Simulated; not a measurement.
# The substitutional impurity Mg_Ga in Ga2O3 (C2/m) at charge −1

Wanted: the geometry of Mg_Ga at charge −1 in Ga2O3 (C2/m), and the states that it brings. We take a cell of 120 host atoms with 1 Ga taken out and 1 Mg put in.

Program: an electronic-structure code. Level of theory: plane-wave PAW DFT, r2SCAN; relaxation and single points of a defect supercell at fixed charge in a uniform background. Results are calculated unless marked as measured.

**1. Set-up**

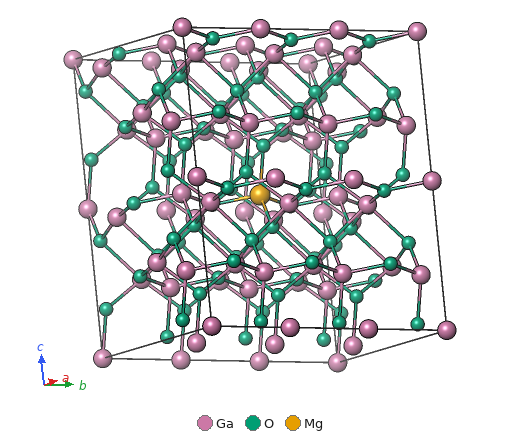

Start, viewed slightly off an axis; gallium pink, oxygen teal, magnesium orange. Bonds to atoms that aren't drawn are left out. Some periodic images of atoms are drawn too.

The cell holds 120 atoms: 47 Ga, 72 O and 1 Mg. Cell: a = 12.253 Å, b = 9.117 Å, c = 11.616 Å, α = 90.0°, β = 103.8°, γ = 90.0°. It derives from Ga2O3 (space group C2/m). Nearest the centre at fractional (0.591, 0.500, 0.397): Mg48 at 0.00 Å, O78 at 1.83 Å, O90 at 1.84 Å, O50 at 1.84 Å, O56 at 1.87 Å, Ga88 at 3.04 Å, Ga8 at 3.04 Å, Ga42 at 3.28 Å. The cell carries charge −1.

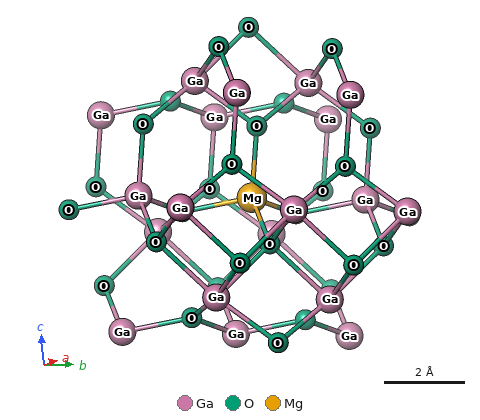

The atoms within 5 Å of the centre.

Screening for the image-charge correction: ε∞ = (4.07, 4.18, 4.18), ε0 = principal values (10.78, 10.83, 13.86), computed on the host (DFPT, PBEsol, on the r2SCAN cell), and a cell off the functional's own equilibrium shifts the ionic part.

The cell's shortest repeat is 9.1 Å.

**2. Geometry, r2SCAN**

Random displacements of about 0.05 Å break the site symmetry at the start, so that the relaxation can reach a distorted minimum if there is one. Forces are taken at one point at (¼, ¼, ¼). The cell holds 1 electron more than the neutral one, with a uniform background that keeps it neutral on the whole.

Contents of qm1.relax/input.yaml:

```yaml
crystal:
  lattice:
    - [12.25319083, 0.0, -0.00523009]
    - [0.0, 9.11688287, 0.0]
    - [-2.76692459, 0.0, 11.28190484]
  atoms:
    - { symbol: Ga, position: [0.34129147, 0.0, 0.34277278] }
    - { symbol: Ga, position: [0.84129147, 0.16666667, 0.34277278] }
[... 2 atom lines left out ...]
    - { symbol: Ga, position: [0.4094761, 0.16666667, 0.10259635] }
[... 2 atom lines left out ...]
    - { symbol: Ga, position: [0.5905239, 0.16666667, 0.39740365] }
[... 1 atom line left out ...]
    - { symbol: O, position: [0.503746, 0.0, 0.37190185] }
[... 2 atom lines left out ...]
    - { symbol: O, position: [0.32666853, 0.16666667, 0.21823812] }
[... 2 atom lines left out ...]
    - { symbol: O, position: [0.67333147, 0.16666667, 0.28176188] }
[... 2 atom lines left out ...]
    - { symbol: O, position: [0.33580996, 0.16666667, 0.44544077] }
[... 18 atom lines left out ...]
    - { symbol: O, position: [0.66419004, 0.16666667, 0.55455923] }
[... 2 atom lines left out ...]
    - { symbol: Ga, position: [0.34129147, 0.33333333, 0.34277278] }
    - { symbol: Ga, position: [0.84129147, 0.5, 0.34277278] }
[... 1 atom line left out ...]
    - { symbol: Ga, position: [0.65870853, 0.33333333, 0.15722722] }
    - { symbol: Ga, position: [0.4094761, 0.5, 0.10259635] }
[... 2 atom lines left out ...]
    - { symbol: Mg, position: [0.5905239, 0.5, 0.39740365] }
[... 1 atom line left out ...]
    - { symbol: O, position: [0.503746, 0.33333333, 0.37190185] }
    - { symbol: O, position: [0.496254, 0.33333333, 0.12809815] }
[... 1 atom line left out ...]
    - { symbol: O, position: [0.32666853, 0.5, 0.21823812] }
    - { symbol: O, position: [0.82666853, 0.33333333, 0.21823812] }
[... 1 atom line left out ...]
    - { symbol: O, position: [0.67333147, 0.5, 0.28176188] }
[... 1 atom line left out ...]
    - { symbol: O, position: [0.66419004, 0.5, 0.05455923] }
    - { symbol: O, position: [0.33580996, 0.5, 0.44544077] }
    - { symbol: O, position: [0.83580996, 0.33333333, 0.44544077] }
[... 3 atom lines left out ...]
    - { symbol: Ga, position: [0.65870853, 0.33333333, 0.65722722] }
    - { symbol: Ga, position: [0.4094761, 0.5, 0.60259635] }
    - { symbol: Ga, position: [0.9094761, 0.33333333, 0.60259635] }
[... 4 atom lines left out ...]
    - { symbol: O, position: [0.496254, 0.33333333, 0.62809815] }
[... 2 atom lines left out ...]
    - { symbol: O, position: [0.82666853, 0.33333333, 0.71823812] }
[... 1 atom line left out ...]
    - { symbol: O, position: [0.67333147, 0.5, 0.78176188] }
[... 1 atom line left out ...]
    - { symbol: O, position: [0.66419004, 0.5, 0.55455923] }
[... 2 atom lines left out ...]
    - { symbol: Ga, position: [0.34129147, 0.66666667, 0.34277278] }
    - { symbol: Ga, position: [0.84129147, 0.83333333, 0.34277278] }
[... 1 atom line left out ...]
    - { symbol: Ga, position: [0.65870853, 0.66666667, 0.15722722] }
    - { symbol: Ga, position: [0.4094761, 0.83333333, 0.10259635] }
[... 2 atom lines left out ...]
    - { symbol: Ga, position: [0.5905239, 0.83333333, 0.39740365] }
[... 1 atom line left out ...]
    - { symbol: O, position: [0.503746, 0.66666667, 0.37190185] }
    - { symbol: O, position: [0.496254, 0.66666667, 0.12809815] }
[... 1 atom line left out ...]
    - { symbol: O, position: [0.32666853, 0.83333333, 0.21823812] }
    - { symbol: O, position: [0.82666853, 0.66666667, 0.21823812] }
[... 1 atom line left out ...]
    - { symbol: O, position: [0.67333147, 0.83333333, 0.28176188] }
[... 2 atom lines left out ...]
    - { symbol: O, position: [0.33580996, 0.83333333, 0.44544077] }
    - { symbol: O, position: [0.83580996, 0.66666667, 0.44544077] }
[... 3 atom lines left out ...]
    - { symbol: Ga, position: [0.65870853, 0.66666667, 0.65722722] }
[... 1 atom line left out ...]
    - { symbol: Ga, position: [0.9094761, 0.66666667, 0.60259635] }
[... 4 atom lines left out ...]
    - { symbol: O, position: [0.496254, 0.66666667, 0.62809815] }
[... 2 atom lines left out ...]
    - { symbol: O, position: [0.82666853, 0.66666667, 0.71823812] }
[... 3 atom lines left out ...]
    - { symbol: O, position: [0.66419004, 0.83333333, 0.55455923] }
[... 1 atom line left out ...]
    - { symbol: O, position: [0.83580996, 0.66666667, 0.94544077] }
  host:
    repeats: [1, 3, 2]
    atoms:
      - { symbol: Ga, position: [0.34129147, 0.0, 0.68554557] }
      - { symbol: Ga, position: [0.84129147, 0.5, 0.68554557] }
      # ... 18 more atoms of the perfect host
total_charge: -1
basis:
  ecutwfc: 500
  xc_grid: 2
hamiltonian:
  xc: r2scan
  pseudopotentials: { kind: paw, paw: { folder: soft_1 } }
kpoints:
  mp_grid: { grid: [1, 1, 1], shift: [0.25, 0.25, 0.25] }
scf:
  occupations: { method: fixed }
  max_iter: 100
output:
  forces: true
  charged_corrections:
    epsilon: [4.07, 4.18, 4.18]
    static_epsilon: [[11.02, 0.0, -0.83], [0.0, 10.83, 0.0], [-0.83, 0.0, 13.62]]
    defect_position: [0.590524, 0.5, 0.397404]
relax:
  f_tol: 0.02
  max_steps: 80
  random_displacement: { amplitude: 0.05, seed: 6407 }
checkpoint:
  write: "../qm1.relax.run"
  compress: false
  write_wavefunctions: true
  write_every: 100000
```

Run with:

```bash
> dft run input.yaml --threads 32 --pin off --max-ram 56524MiB --backend cuda --events-out ev --progress --plain --runs-dir out --max-vram 78GiB
```

Numbers of over 12 decimals in the logs are rounded to 6 here.

Output:

```text
[... repeated set-up lines and file paths are left out, and long positions are rounded to six places ...]
Engine: dft, aarch64-unknown-linux-gnu
Pseudopotentials: kind: paw
Pseudopotential: Ga, paw, valence charge 13, recommended cutoff 500 eV (meta_gga), soft_1/Ga.paw
Pseudopotential: O, paw, valence charge 6, recommended cutoff 500 eV (meta_gga), soft_1/O.paw
Pseudopotential: Mg, paw, valence charge 10, recommended cutoff 500 eV (meta_gga), soft_1/Mg.paw
Functional definition: r2SCAN
  parameter k0 = 0.174
  parameter k1 = 0.065
  parameter a1 = 4.9479
  exchange = r2scan_x(k0 = k0, k1 = k1, a1 = a1)
  correlation = r2scan_c
[...]
Crystal: 120 atoms, lattice volume = 1260.180 Å³
Basis set: ecut = 500 eV, 32007 PW (Γ), exchange–correlation on 180×144×180 points (8 copies of the dense FFT grid, shifted against one another)
Bands: 647, of which v1, the nominal top of the filled ones, is band 527 counted from 1 (526 counted from 0)
Symmetry: 1 space group operations
k-points: 1
Non-local potential: Ga, projectors of the file, l = 0: 2, l = 1: 2, l = 2: 3, l = 3: 1
Non-local potential: O, projectors of the file, l = 0: 2, l = 1: 2, l = 2: 1
Non-local potential: Mg, projectors of the file, l = 0: 3, l = 1: 2, l = 2: 1
PAW form: soft (Blöchl's): semilocal exchange-correlation on the pseudo side does not see the compensation charge
PAW frozen core: Ga, regenerated for the run's functional (the file was generated under x = pbe(κ = 0.804, μ = 0.219515), c = pbe(β = 0.066725))
PAW frozen core: O, regenerated for the run's functional (the file was generated under x = pbe(κ = 0.804, μ = 0.219515), c = pbe(β = 0.066725))
PAW frozen core: Mg, regenerated for the run's functional (the file was generated under x = pbe(κ = 0.804, μ = 0.219515), c = pbe(β = 0.066725))
PAW one-centre angular grid: Ga, 590 points (default); XC on 160 Gauss nodes
PAW one-centre angular grid: O, 302 points (default); XC on 160 Gauss nodes
PAW one-centre angular grid: Mg, 302 points (default); XC on 224 Gauss nodes
Initial density: superposition of atomic densities (chi_scale 0.1, normalization cell, long waves kept (reshape's long-wave potential 0.08 eV rms))
Initial wavefunctions: pseudopotential atomic-orbital guess
[...]
Functional: x = r2scan, c = r2scan; τ floored in thin density (d = 2e-4 eV/Å³)
SCF iter   1: F=—  HF=-221081.455666 eV  |F-HF|=—  |Δ(HF+E_count)|=         —  Δρ=1.28e-1  dr2=1.02e2  dr2_τ=7.97e0  ethr=3.10e-3  ⟨swp⟩=4.0  Hψ=1729  notcnv=0  defer=116
preconditioner: auto → Resta (q_TF=auto, 2.648 Å⁻¹)  ε∞=3.9  [insulator: Δε(μ)=4.101 eV  Ē_g=19.863 eV  n_scr=386 (ndim 8)  ℏωp=33.8 eV  f_vac=0.000  ε∞_Penn≈3.9]
SCF iter   2: F=—  HF=-221062.472354 eV  |F-HF|=—  |Δ(HF+E_count)|=    1.90e1  Δρ=5.97e-2  dr2=2.15e1  dr2_τ=8.24e-1  ethr=3.10e-3  ⟨swp⟩=2.0  Hψ=1233  notcnv=0  defer=116
[...]
SCF iter   9: F=-221058.867242 eV  HF=-221058.867241 eV  |F-HF|=4.14e-7  |Δ(HF+E_count)|=   6.11e-6  Δρ=1.47e-5  dr2=2.32e-6  dr2_τ=9.67e-8  ethr=9.49e-10  ⟨swp⟩=4.0  Hψ=2016  notcnv=0
SCF 1 converged in 9 iterations: F = -221058.867242 eV  dr2 = 2.32e-6
  greatest PAW one-centre occupation: 1.000 electrons in one spin orbital (limit 2), on the Mg atom at site 47 (counted from 0), in its partial waves of l = 0
relax step   1: F+E_penalty+E_count = -221058.86724171 eV  Δ(F+E_penalty+E_count) = +0.000e0 eV  max|allowed force component| = 2.390e0 eV/Å  Δτ_max = 0.0000 Å  (9 SCF iters, dr2 threshold 1.00e-5 eV, accepted)
[... the SCF cycles and remarks between the steps are left out from here to the last step ...]
relax step   2: F+E_penalty+E_count = -221060.95246136 eV  Δ(F+E_penalty+E_count) = -2.085e0 eV  max|allowed force component| = 1.472e0 eV/Å  Δτ_max = 0.0781 Å  (6 SCF iters, dr2 threshold 1.00e-4 eV, accepted)
relax step   3: F+E_penalty+E_count = -221061.89361986 eV  Δ(F+E_penalty+E_count) = -9.412e-1 eV  max|allowed force component| = 1.253e-1 eV/Å  Δτ_max = 0.0638 Å  (6 SCF iters, dr2 threshold 1.00e-4 eV, accepted)
relax step   4: F+E_penalty+E_count = -221061.89982707 eV  Δ(F+E_penalty+E_count) = -6.207e-3 eV  max|allowed force component| = 4.791e-2 eV/Å  Δτ_max = 0.0208 Å  (6 SCF iters, dr2 threshold 9.81e-7 eV, accepted)
[...]
SCF 5 converged in 7 iterations: F = -221061.900512 eV  dr2 = 2.41e-8
relax step   5: F+E_penalty+E_count = -221061.90051194 eV  Δ(F+E_penalty+E_count) = -6.849e-4 eV  max|allowed force component| = 8.084e-3 eV/Å  Δτ_max = 0.0039 Å  (7 SCF iters, accepted)
[...]
SCF 6 converged in 2 iterations: F = -221061.900512 eV  dr2 = 6.88e-9
[...]
SCF converged after 2 iterations
[...]
- { symbol: Ga, position: [0.158357, 0.499880, 0.656992] }
    - { symbol: Ga, position: [0.658712, 0.335290, 0.655418] }
    - { symbol: Ga, position: [0.409481, 0.499898, 0.601505] }
    - { symbol: Ga, position: [0.908328, 0.333542, 0.602273] }
    - { symbol: Ga, position: [0.089870, 0.333198, 0.897212] }
    - { symbol: Ga, position: [0.589499, 0.499863, 0.896887] }
    - { symbol: O, position: [0.003379, 0.499854, 0.871778] }
    - { symbol: O, position: [0.502924, 0.332776, 0.871470] }
    - { symbol: O, position: [0.495357, 0.332732, 0.628877] }
    - { symbol: O, position: [0.995749, 0.499895, 0.628244] }
    - { symbol: O, position: [0.326203, 0.499877, 0.717890] }
    - { symbol: O, position: [0.827920, 0.331683, 0.719701] }
    - { symbol: O, position: [0.172947, 0.333269, 0.781784] }
    - { symbol: O, position: [0.674232, 0.499892, 0.784816] }
    - { symbol: O, position: [0.163283, 0.333265, 0.554594] }
    - { symbol: O, position: [0.667492, 0.499884, 0.560580] }
    - { symbol: O, position: [0.335570, 0.499912, 0.945516] }
    - { symbol: O, position: [0.837075, 0.332574, 0.945808] }
    - { symbol: Ga, position: [0.342914, 0.667336, 0.343837] }
    - { symbol: Ga, position: [0.841200, 0.833128, 0.342271] }
    - { symbol: Ga, position: [0.159268, 0.833413, 0.157034] }
    - { symbol: Ga, position: [0.659894, 0.664103, 0.157843] }
    - { symbol: Ga, position: [0.409746, 0.832939, 0.103104] }
    - { symbol: Ga, position: [0.910838, 0.667009, 0.102498] }
    - { symbol: Ga, position: [0.090746, 0.666355, 0.396903] }
    - { symbol: Ga, position: [0.588020, 0.831766, 0.396711] }
    - { symbol: O, position: [0.004301, 0.833276, 0.372003] }
    - { symbol: O, position: [0.499567, 0.671377, 0.370346] }
    - { symbol: O, position: [0.496388, 0.666487, 0.126011] }
    - { symbol: O, position: [0.997142, 0.833978, 0.127482] }
    - { symbol: O, position: [0.325324, 0.834814, 0.216975] }
    - { symbol: O, position: [0.829116, 0.669623, 0.217856] }
    - { symbol: O, position: [0.173541, 0.666762, 0.281418] }
    - { symbol: O, position: [0.673563, 0.833858, 0.282134] }
    - { symbol: O, position: [0.163888, 0.666586, 0.053997] }
    - { symbol: O, position: [0.664073, 0.832927, 0.054881] }
    - { symbol: O, position: [0.331541, 0.834682, 0.445955] }
    - { symbol: O, position: [0.836240, 0.666605, 0.444954] }
    - { symbol: Ga, position: [0.341049, 0.666527, 0.842832] }
    - { symbol: Ga, position: [0.840813, 0.833064, 0.842018] }
    - { symbol: Ga, position: [0.158172, 0.833118, 0.657166] }
    - { symbol: Ga, position: [0.658696, 0.664478, 0.655415] }
    - { symbol: Ga, position: [0.408600, 0.833258, 0.601862] }
    - { symbol: Ga, position: [0.908336, 0.666252, 0.602282] }
    - { symbol: Ga, position: [0.089871, 0.666524, 0.897217] }
    - { symbol: Ga, position: [0.590719, 0.832939, 0.897656] }
    - { symbol: O, position: [0.003732, 0.833490, 0.871711] }
    - { symbol: O, position: [0.502941, 0.666961, 0.871537] }
    - { symbol: O, position: [0.495349, 0.667073, 0.628921] }
    - { symbol: O, position: [0.995797, 0.832898, 0.628194] }
    - { symbol: O, position: [0.325982, 0.833452, 0.718192] }
    - { symbol: O, position: [0.827930, 0.668035, 0.719714] }
    - { symbol: O, position: [0.172931, 0.666519, 0.781775] }
    - { symbol: O, position: [0.673123, 0.833259, 0.781760] }
    - { symbol: O, position: [0.163246, 0.666499, 0.554599] }
    - { symbol: O, position: [0.664159, 0.833619, 0.554311] }
    - { symbol: O, position: [0.335619, 0.833404, 0.945541] }
    - { symbol: O, position: [0.837077, 0.667212, 0.945816] }
```

Wall time 9.5 s (1 × NVIDIA GB200 with 32 threads of Arm Neoverse V2, shared host); peak memory 2.6 GiB; 28 s of CPU time.

(Continued in part 2 of 2.)

[Logs are printed without paths, hosts, clocks, repeated set-up lines and the standing remarks that a program may print on its own settings, such as how far it seeks lower states.]

[Hosts, paths, dates, database ids (printed as entryN), source tags and the programs' standing remarks are cut or masked in the printed files.]

[A defect's name tells the site on which it was built; relaxed atoms can leave that site.]

[For some hosts the program warned that the k-mesh of the response run may be too coarse for force constants and the static dielectric constant; such warnings are not shown here.]
